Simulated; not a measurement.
# The self-interstitial S_i (6-fold void) in MgSc2S4 (Fd-3m) at charge −2

How does the lattice of MgSc2S4 (Fd-3m) respond to S_i (6-fold void) at charge −2, and which states lie at the filling edge? The model is a cell of 56 host atoms with 1 S put in.

Method: plane-wave PAW DFT, PBEsol; relaxation and single points of a defect supercell at fixed charge in a uniform background.

## 1. Set-up

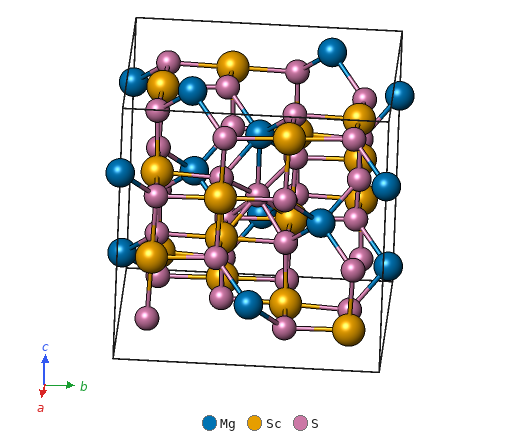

The starting structure, seen slightly off an axis (magnesium blue, scandium orange, sulfur pink). Some periodic images of atoms are drawn too.

The cell holds 57 atoms: 8 Mg, 16 Sc and 33 S. Cell: a = 10.581 Å, b = 10.581 Å, c = 10.581 Å, α = 90.0°, β = 90.0°, γ = 90.0°. It derives from MgSc2S4 (space group Fd-3m). Nearest the centre at fractional (0.250, 0.250, 0.008): S57 at 0.00 Å, S49 at 2.30 Å, S29 at 2.30 Å, S25 at 2.30 Å, S53 at 2.30 Å, Sc21 at 2.34 Å, Sc17 at 2.34 Å, Mg5 at 2.56 Å. The cell carries charge −2.

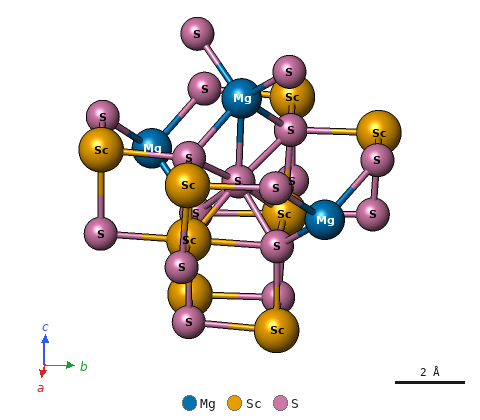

The atoms within 5 Å of the centre.

The host's dielectric constants go in as inputs: 6.61 for the electrons alone, 15.67 with the ions, from a response run on this crystal (DFPT, PBEsol) at that run's own cell.

The cell's shortest repeat is 10.6 Å.

## 2. Geometry, PBEsol

Each atom starts 0.05 Å or so off its site in a random direction: a symmetric start keeps its symmetry, and would miss off-centre moves and Jahn–Teller distortions. Forces are taken at one point at (¼, ¼, ¼). The cell holds 2 electrons more than the neutral one, with a uniform background that keeps it neutral on the whole.

qm2.relax/input.yaml

```yaml
crystal:
  lattice:
    - [10.58071308, 0.0, 0.0]
    - [0.0, 10.58071308, 0.0]
    - [0.0, 0.0, 10.58071308]
  atoms:
    - { symbol: Mg, position: [0.0, 0.0, 0.0] }
    - { symbol: Mg, position: [0.0, 0.5, 0.5] }
    - { symbol: Mg, position: [0.5, 0.0, 0.5] }
    - { symbol: Mg, position: [0.5, 0.5, 0.0] }
    - { symbol: Mg, position: [0.25, 0.25, 0.25] }
    - { symbol: Mg, position: [0.25, 0.75, 0.75] }
    - { symbol: Mg, position: [0.75, 0.25, 0.75] }
    - { symbol: Mg, position: [0.75, 0.75, 0.25] }
    - { symbol: Sc, position: [0.125, 0.125, 0.625] }
    - { symbol: Sc, position: [0.125, 0.625, 0.125] }
    - { symbol: Sc, position: [0.625, 0.125, 0.125] }
    - { symbol: Sc, position: [0.625, 0.625, 0.625] }
    - { symbol: Sc, position: [0.375, 0.375, 0.625] }
    - { symbol: Sc, position: [0.375, 0.875, 0.125] }
    - { symbol: Sc, position: [0.875, 0.375, 0.125] }
    - { symbol: Sc, position: [0.875, 0.875, 0.625] }
    - { symbol: Sc, position: [0.375, 0.125, 0.875] }
    - { symbol: Sc, position: [0.375, 0.625, 0.375] }
    - { symbol: Sc, position: [0.875, 0.125, 0.375] }
    - { symbol: Sc, position: [0.875, 0.625, 0.875] }
    - { symbol: Sc, position: [0.125, 0.375, 0.875] }
    - { symbol: Sc, position: [0.125, 0.875, 0.375] }
    - { symbol: Sc, position: [0.625, 0.375, 0.375] }
    - { symbol: Sc, position: [0.625, 0.875, 0.875] }
    - { symbol: S, position: [0.38308278, 0.11691722, 0.11691722] }
    - { symbol: S, position: [0.38308278, 0.61691722, 0.61691722] }
    - { symbol: S, position: [0.88308278, 0.11691722, 0.61691722] }
    - { symbol: S, position: [0.88308278, 0.61691722, 0.11691722] }
    - { symbol: S, position: [0.36691722, 0.36691722, 0.86691722] }
    - { symbol: S, position: [0.36691722, 0.86691722, 0.36691722] }
    - { symbol: S, position: [0.86691722, 0.36691722, 0.36691722] }
    - { symbol: S, position: [0.86691722, 0.86691722, 0.86691722] }
    - { symbol: S, position: [0.36691722, 0.13308278, 0.63308278] }
    - { symbol: S, position: [0.36691722, 0.63308278, 0.13308278] }
    - { symbol: S, position: [0.86691722, 0.13308278, 0.13308278] }
    - { symbol: S, position: [0.86691722, 0.63308278, 0.63308278] }
    - { symbol: S, position: [0.11691722, 0.11691722, 0.38308278] }
    - { symbol: S, position: [0.11691722, 0.61691722, 0.88308278] }
    - { symbol: S, position: [0.61691722, 0.11691722, 0.88308278] }
    - { symbol: S, position: [0.61691722, 0.61691722, 0.38308278] }
    - { symbol: S, position: [0.38308278, 0.38308278, 0.38308278] }
    - { symbol: S, position: [0.38308278, 0.88308278, 0.88308278] }
    - { symbol: S, position: [0.88308278, 0.38308278, 0.88308278] }
    - { symbol: S, position: [0.88308278, 0.88308278, 0.38308278] }
    - { symbol: S, position: [0.13308278, 0.36691722, 0.63308278] }
    - { symbol: S, position: [0.13308278, 0.86691722, 0.13308278] }
    - { symbol: S, position: [0.63308278, 0.36691722, 0.13308278] }
    - { symbol: S, position: [0.63308278, 0.86691722, 0.63308278] }
    - { symbol: S, position: [0.13308278, 0.13308278, 0.86691722] }
    - { symbol: S, position: [0.13308278, 0.63308278, 0.36691722] }
    - { symbol: S, position: [0.63308278, 0.13308278, 0.36691722] }
    - { symbol: S, position: [0.63308278, 0.63308278, 0.86691722] }
    - { symbol: S, position: [0.11691722, 0.38308278, 0.11691722] }
    - { symbol: S, position: [0.11691722, 0.88308278, 0.61691722] }
    - { symbol: S, position: [0.61691722, 0.38308278, 0.61691722] }
    - { symbol: S, position: [0.61691722, 0.88308278, 0.11691722] }
  supercell: [1, 1, 1]
  defects: [{ interstitial: { symbol: S, position: [0.25, 0.25, 0.007651] } }]
total_charge: -2
basis:
  ecutwfc: 420
  xc_grid: 2
hamiltonian:
  xc: pbesol
kpoints:
  mp_grid: { grid: [1, 1, 1], shift: [0.25, 0.25, 0.25] }
scf:
  occupations: { method: fixed }
  max_iter: 100
output:
  forces: true
  charged_corrections: { epsilon: 6.61, static_epsilon: 15.67 }
relax:
  f_tol: 0.02
  max_steps: 80
  random_displacement: { amplitude: 0.05, seed: 3831 }
checkpoint:
  write: "../qm2.relax.run"
  compress: false
  write_wavefunctions: true
  write_every: 100000
```

Run with:

```
dft run input.yaml --threads 4 --pin off --max-ram 14131MiB --backend cpu --events-out ev --progress --plain --runs-dir out
```

Numbers of over 12 decimals in the logs are rounded to 6 here.

Log:

```text
[... repeated set-up lines and file paths are left out, and long positions are rounded to six places ...]
Engine: dft, aarch64-unknown-linux-gnu
Pseudopotentials: kind: paw
Pseudopotential: Mg, paw, valence charge 10, recommended cutoff 420 eV (normal), Mg.paw
Pseudopotential: Sc, paw, valence charge 11, recommended cutoff 420 eV (normal), Sc.paw
Pseudopotential: S, paw, valence charge 6, recommended cutoff 420 eV (normal), S.paw
Functional definition: PBEsol
  exchange = pbesol_x
  correlation = pbesol_c
Crystal: 57 atoms, lattice volume = 1184.527 Å³
Basis set: ecut = 420 eV, 23031 PW (Γ), exchange–correlation on 144×144×144 points (8 copies of the dense FFT grid, shifted against one another)
Bands: 285, of which v1, the nominal top of the filled ones, is band 228 counted from 1 (227 counted from 0)
Symmetry: 1 space group operations
k-points: 1
Non-local potential: Mg, projectors of the file, l = 0: 3, l = 1: 2, l = 2: 1
Non-local potential: Sc, projectors of the file, l = 0: 3, l = 1: 2, l = 2: 3, l = 3: 1
Non-local potential: S, projectors of the file, l = 0: 2, l = 1: 2, l = 2: 2
PAW form: soft (Blöchl's): semilocal exchange-correlation on the pseudo side does not see the compensation charge
PAW frozen core: Mg, regenerated for the run's functional, and the local potential with it (the file was generated under x = pbe(κ = 0.804, μ = 0.219515), c = pbe(β = 0.066725))
PAW frozen core: Sc, regenerated for the run's functional, and the local potential with it (the file was generated under x = pbe(κ = 0.804, μ = 0.219515), c = pbe(β = 0.066725))
PAW frozen core: S, regenerated for the run's functional, and the local potential with it (the file was generated under x = pbe(κ = 0.804, μ = 0.219515), c = pbe(β = 0.066725))
PAW one-centre angular grid: Mg, 110 points (default); XC on 64 Gauss nodes
PAW one-centre angular grid: Sc, 590 points (default); XC on 64 Gauss nodes
PAW one-centre angular grid: S, 110 points (default); XC on 64 Gauss nodes
Initial density: superposition of atomic densities (neutral atoms scaled as one to the charged cell's electrons: chi_scale 0, normalization atom), corrected by the library's trained network
Initial wavefunctions: pseudopotential atomic-orbital guess
Functional: x = pbesol(κ = 0.804, μ = 0.123457), c = pbesol(β = 0.046)
SCF iter   1: F=—  HF=-78361.453102 eV  |F-HF|=—  |Δ(HF+E_count)|=         —  Δρ=1.13e-2  dr2=3.31e0  ethr=1.77e-3  ⟨swp⟩=5.0  Hψ=909  notcnv=0  defer=53
preconditioner: auto → Resta (q_TF=auto, 2.327 Å⁻¹)  ε∞=6.0  [insulator: Δε(μ)=0.383 eV  Ē_g=7.860 eV  n_scr=250 (ndim 8)  ℏωp=17.5 eV  f_vac=0.021  ε∞_Penn≈6.0]
SCF iter   2: F=—  HF=-78361.076997 eV  |F-HF|=—  |Δ(HF+E_count)|=   3.76e-1  Δρ=9.36e-3  dr2=3.70e0  ethr=7.26e-4  ⟨swp⟩=3.0  Hψ=411  notcnv=0  defer=55
SCF iter   3: F=—  HF=-78360.926080 eV  |F-HF|=—  |Δ(HF+E_count)|=   1.51e-1  Δρ=5.02e-3  dr2=8.69e-1  ethr=7.26e-4  ⟨swp⟩=3.0  Hψ=336  notcnv=0  defer=55
SCF iter   4: F=—  HF=-78360.818988 eV  |F-HF|=—  |Δ(HF+E_count)|=   1.07e-1  Δρ=1.60e-3  dr2=5.43e-2  ethr=1.90e-4  ⟨swp⟩=2.0  Hψ=306  notcnv=0  defer=55
SCF iter   5: F=—  HF=-78360.812058 eV  |F-HF|=—  |Δ(HF+E_count)|=   6.93e-3  Δρ=1.10e-3  dr2=4.45e-2  ethr=1.19e-5  ⟨swp⟩=3.0  Hψ=379  notcnv=0  defer=55
SCF iter   6: F=—  HF=-78360.811039 eV  |F-HF|=—  |Δ(HF+E_count)|=   1.02e-3  Δρ=3.14e-4  dr2=2.86e-3  ethr=9.77e-6  ⟨swp⟩=3.0  Hψ=239  notcnv=0  defer=55
SCF iter   7: F=—  HF=-78360.811641 eV  |F-HF|=—  |Δ(HF+E_count)|=   6.02e-4  Δρ=2.07e-4  dr2=1.76e-3  ethr=6.27e-7  ⟨swp⟩=3.0  Hψ=465  notcnv=0  defer=55
SCF iter   8: F=—  HF=-78360.811644 eV  |F-HF|=—  |Δ(HF+E_count)|=   2.52e-6  Δρ=5.23e-5  dr2=7.52e-5  ethr=3.86e-7  ⟨swp⟩=2.0  Hψ=238  notcnv=0  defer=54
SCF iter   9: F=-78360.811668 eV  HF=-78360.811664 eV  |F-HF|=4.08e-6  |Δ(HF+E_count)|=   2.06e-5  Δρ=1.76e-5  dr2=6.74e-6  ethr=2.19e-9  ⟨swp⟩=3.0  Hψ=1031  notcnv=0
SCF 1 converged in 9 iterations: F = -78360.811668 eV  dr2 = 6.74e-6
  greatest PAW one-centre occupation: 1.000 electrons in one spin orbital (limit 2), on the Mg atom at site 5 (counted from 0), in its partial waves of l = 0
relax step   1: F+E_penalty+E_count = -78360.81166822 eV  Δ(F+E_penalty+E_count) = +0.000e0 eV  max|allowed force component| = 2.716e0 eV/Å  Δτ_max = 0.0000 Å  (9 SCF iters, dr2 threshold 1.00e-5 eV, accepted)
[... the SCF cycles and remarks between the steps are left out from here to the last step ...]
relax step   2: F+E_penalty+E_count = -78363.10583057 eV  Δ(F+E_penalty+E_count) = -2.294e0 eV  max|allowed force component| = 2.833e0 eV/Å  Δτ_max = 0.1931 Å  (7 SCF iters, dr2 threshold 1.00e-4 eV, accepted)
relax step   3: F+E_penalty+E_count = -78364.52965495 eV  Δ(F+E_penalty+E_count) = -1.424e0 eV  max|allowed force component| = 6.888e-1 eV/Å  Δτ_max = 0.1949 Å  (6 SCF iters, dr2 threshold 1.00e-4 eV, accepted)
relax step   4: F+E_penalty+E_count = -78364.88102105 eV  Δ(F+E_penalty+E_count) = -3.514e-1 eV  max|allowed force component| = 3.907e-1 eV/Å  Δτ_max = 0.2000 Å  (6 SCF iters, dr2 threshold 2.97e-5 eV, accepted)
relax step   5: F+E_penalty+E_count = -78365.10085832 eV  Δ(F+E_penalty+E_count) = -2.198e-1 eV  max|allowed force component| = 3.817e-1 eV/Å  Δτ_max = 0.1959 Å  (6 SCF iters, dr2 threshold 9.54e-6 eV, accepted)
relax step   6: F+E_penalty+E_count = -78365.27377932 eV  Δ(F+E_penalty+E_count) = -1.729e-1 eV  max|allowed force component| = 3.183e-1 eV/Å  Δτ_max = 0.1954 Å  (5 SCF iters, dr2 threshold 4.69e-5 eV, accepted)
relax step   7: F+E_penalty+E_count = -78365.42613872 eV  Δ(F+E_penalty+E_count) = -1.524e-1 eV  max|allowed force component| = 2.582e-1 eV/Å  Δτ_max = 0.1900 Å  (5 SCF iters, dr2 threshold 7.05e-5 eV, accepted)
relax step   8: F+E_penalty+E_count = -78365.50092878 eV  Δ(F+E_penalty+E_count) = -7.479e-2 eV  max|allowed force component| = 3.110e-1 eV/Å  Δτ_max = 0.1988 Å  (6 SCF iters, dr2 threshold 4.38e-5 eV, accepted)
relax step   9: F+E_penalty+E_count = -78365.52723604 eV  Δ(F+E_penalty+E_count) = -2.631e-2 eV  max|allowed force component| = 1.321e-1 eV/Å  Δτ_max = 0.0587 Å  (4 SCF iters, dr2 threshold 6.36e-5 eV, accepted)
relax step  10: F+E_penalty+E_count = -78365.53142122 eV  Δ(F+E_penalty+E_count) = -4.185e-3 eV  max|allowed force component| = 7.876e-2 eV/Å  Δτ_max = 0.0389 Å  (5 SCF iters, dr2 threshold 3.15e-6 eV, accepted)
relax step  11: F+E_penalty+E_count = -78365.53382909 eV  Δ(F+E_penalty+E_count) = -2.408e-3 eV  max|allowed force component| = 1.559e-2 eV/Å  Δτ_max = 0.0190 Å  (5 SCF iters, dr2 threshold 1.12e-6 eV, accepted)
iter 1 solved again at ethr=1.34e-10 eV; its pass at ethr=3.10e-3 eV (dr2=6.11e-7 eV) is discarded
SCF iter   1: F=—  HF=-78365.534343 eV  |F-HF|=—  |Δ(HF+E_count)|=         —  Δρ=5.58e-6  dr2=6.11e-7  ethr=1.34e-10  ⟨swp⟩=1.0  Hψ=692  notcnv=0  defer=51
SCF iter   2: F=—  HF=-78365.533829 eV  |F-HF|=—  |Δ(HF+E_count)|=   5.14e-4  Δρ=3.27e-6  dr2=2.55e-7  ethr=1.34e-10  ⟨swp⟩=2.0  Hψ=462  notcnv=0  defer=51
SCF iter   3: F=-78365.533829 eV  HF=-78365.533829 eV  |F-HF|=3.49e-10  |Δ(HF+E_count)|=   8.61e-8  Δρ=1.70e-6  dr2=7.54e-8  ethr=2.19e-11  ⟨swp⟩=2.0  Hψ=928  notcnv=0
SCF 12 converged in 3 iterations: F = -78365.533829 eV  dr2 = 7.54e-8
relax step  12: F+E_penalty+E_count = -78365.53382925 eV  Δ(F+E_penalty+E_count) = -1.628e-7 eV  max|allowed force component| = 1.560e-2 eV/Å  Δτ_max = 0.0000 Å  (3 SCF iters, accepted)
NSCF: frozen V_eff on 1 k-points
the band table was solved once a step of the walk had ended and its energy, with any forces and stress, was formed, with the checks that follow a solve (1197 applications of the Hamiltonian). They found nothing against the state; [...]
SCF converged after 3 iterations
Free energy (F): -78365.533829 eV
Harris-Foulkes:  -78365.533829 eV  (|F-HF|=3.49e-10)
Internal energy: -78365.533829 eV  (E = F + TS)
E sigma→0 (E₀):  -78365.533829 eV
Fermi energy:    7.001524 eV
--- Per-component energies (eV) ---
  E_band       = -5710.104548
  E_kinetic    = 8390.887211
  E_local      = -33425.946950  (includes V_loc(G=0)·N_el)
  E_nonlocal   = 3013.479515
  E_hartree    = 11921.948191
  E_xc         = -5117.926489
  E_vxc        = -5320.183179  (∫ρ·V_xc dr)
  E_paw        = -36428.705139  (= ΣΔE_a)
  E_vpaw       = -2212.230899  (= ΣTr[D̂ρ^β])
  E_aug_tail   = 0.000195  (compensation charges beyond the density's cutoff)
  E_ewald      = -26723.849990
  E_core_change = 4.579626  (= ΣΔE_core)
  E_smearing   = -0.000000  (= −TS)
  E_closure    = -0.000000  (closes the sum)
  E_deformation_potential = -27.393361  (in the stress; not in F)
  Σ components = -78365.533829   (vs F -78365.533829, Δ=0.00e0)
--- Forces (eV/Å), atoms counted from 1 ---
  atom   1  Mg    -0.00328481    -0.00257583    -0.00093934
  atom   2  Mg    -0.00286509     0.00152066    -0.00386235
  [... 1 atom left out ...]
  atom   4  Mg     0.00244135     0.00094941     0.00263916
  atom   5  Mg    -0.00006469     0.00099687    -0.00343314
  [... 11 atoms left out ...]
  atom  17  Sc     0.00100030     0.00353396     0.00358672
  [... 3 atoms left out ...]
  atom  21  Sc     0.00978664    -0.00349683     0.00032312
  [... 3 atoms left out ...]
  atom  25  S     -0.00481834    -0.00316686     0.00130028
  [... 3 atoms left out ...]
  atom  29  S     -0.01559725    -0.00396932     0.00009070
  [... 19 atoms left out ...]
  atom  49  S      0.00062448     0.00135516    -0.00219450
  [... 3 atoms left out ...]
  atom  53  S     -0.00495836    -0.00094074     0.00139743
  [... 3 atoms left out ...]
  atom  57  S      0.00940475    -0.00054322    -0.00448937
  max |Σ_I F_I| component: 1.34e-4 eV/Å
--- Charged-cell corrections in eV (Makov–Payne, q = -2.000 e, ε = 15.670) ---
  F (periodic)     = -78365.533829  (uncorrected; the corrections below are reported, never added to it)
  E_corr1          = +0.492836  (monopole, q²α_M/2εL)
  F Makov-Payne    = -78365.040993  (F + E_corr1; no measured alignment; for a localised charge, not one spread in a band: unchecked)
  no potential alignment in this run, which stands beside a crystal: run the host's input off dft write-host-input, and read the two finished runs by dft place-levels (neither reads a slab, a wire or a sheet, whose cell leaves a vacuum)
--- Band table (eV) ---
  k-point 0: bands = ["-68.4085", "-68.4003", "-68.4003", "-68.3640", [... 277 left out ...] "10.2556", "10.3048", "10.3571", "10.3641"]
--- Relaxed structure (12 steps of the walk, 12 accepted, 0 SCFs on fresh bases) ---
  F+E_penalty+E_count = -78365.53382925 eV   max|allowed force component| = 1.560e-2 eV/Å
  atoms:
    - { symbol: Mg, position: [-0.001593, -0.001176, -0.002143] }
    - { symbol: Mg, position: [-0.001714, 0.495508, 0.500457] }
    [... 1 atom left out ...]
    - { symbol: Mg, position: [0.486300, 0.486732, -0.001733] }
    - { symbol: Mg, position: [0.244877, 0.245247, 0.244132] }
    [... 11 atoms left out ...]
    - { symbol: Sc, position: [0.376944, 0.150244, 0.894237] }
    [... 3 atoms left out ...]
    - { symbol: Sc, position: [0.149729, 0.377391, 0.894215] }
    [... 3 atoms left out ...]
    - { symbol: S, position: [0.395512, 0.090182, 0.141827] }
    [... 3 atoms left out ...]
    - { symbol: S, position: [0.387966, 0.387927, 0.814939] }
    [... 19 atoms left out ...]
    - { symbol: S, position: [0.133586, 0.134011, 0.869889] }
    [... 3 atoms left out ...]
    - { symbol: S, position: [0.089697, 0.395901, 0.141884] }
    [... 3 atoms left out ...]
    - { symbol: S, position: [0.322194, 0.322807, 0.045814] }
```

Elapsed: 2 min, on 4 threads of Arm Neoverse V2, shared host; peak memory 2 GiB.

Step by step:

```tsv
step	energy less that of the first step (eV)	largest force component (eV/Å)
1	0.0000	2.7162
2	-2.2942	2.8334
3	-3.7180	0.6888
4	-4.0694	0.3907
5	-4.2892	0.3817
6	-4.4621	0.3183
7	-4.6145	0.2582
8	-4.6893	0.3110
9	-4.7156	0.1321
10	-4.7198	0.0788
11	-4.7222	0.0156
12	-4.7222	0.0156
```

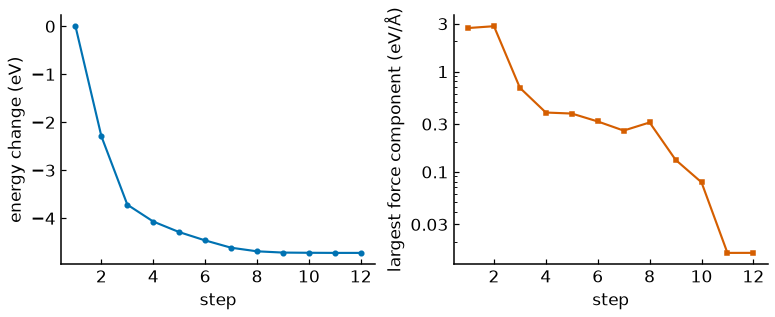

Energy and largest force along the relaxation.

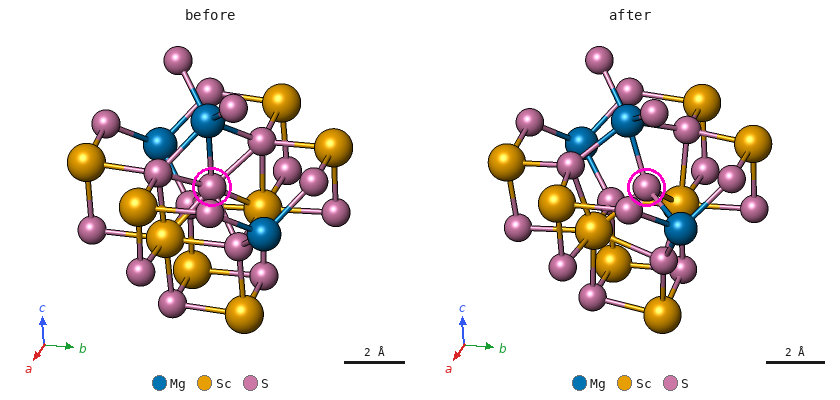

Before and after: the atoms that start within 5 Å of the centre. S57, which moves most, is ringed if it is among them.

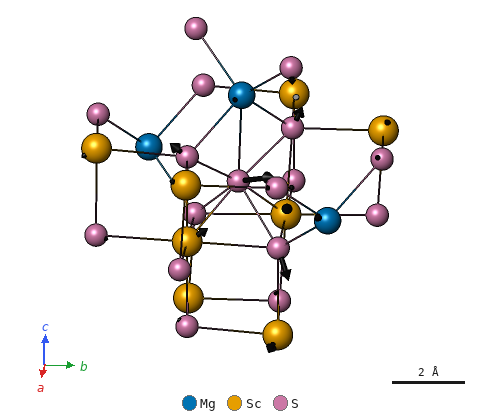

Displacements in the relaxation from the typed sites near the centre, exaggerated, the mean shift taken out; the longest in the cell stands for 1.16 Å.

The atoms that moved most (Å, from the sites as typed, ahead of the random displacement, the mean shift of all atoms taken out):

```tsv
atom	dx	dy	dz	length
S57	0.768	0.770	0.408	1.162
S29	0.227	0.222	-0.546	0.632
S53	-0.284	0.136	0.268	0.413
S25	0.136	-0.283	0.268	0.412
Sc13	-0.119	-0.118	-0.304	0.347
Sc17	0.025	0.267	0.208	0.339
Sc21	0.266	0.025	0.208	0.338
S41	0.025	0.025	-0.199	0.202
```

The largest force component ends at 0.0156 eV/Å, within the tolerance of 0.02 eV/Å. The energy fell by 4.72 eV, counted from the randomly displaced start.

Neighbours of S57 at the end:

```tsv
atom	distance (Å)
Mg5	2.397
Sc21	2.497
Sc17	2.498
Mg4	2.505
S29	2.632
S53	2.772
S25	2.773
S49	3.382
S34	3.390
S47	3.391
```

(Part 1 of 2 ends here.)

[Logs are printed without paths, hosts, clocks, repeated set-up lines and the standing remarks that a program may print on its own settings, such as how far it seeks lower states.]

[Hosts, paths, dates, database ids (printed as entryN), source tags and the programs' standing remarks are cut or masked in the printed files.]

[A defect's name tells the site on which it was built; relaxed atoms can leave that site.]

[For some hosts the program warned that the k-mesh of the response run may be too coarse for force constants and the static dielectric constant; such warnings are not shown here.]
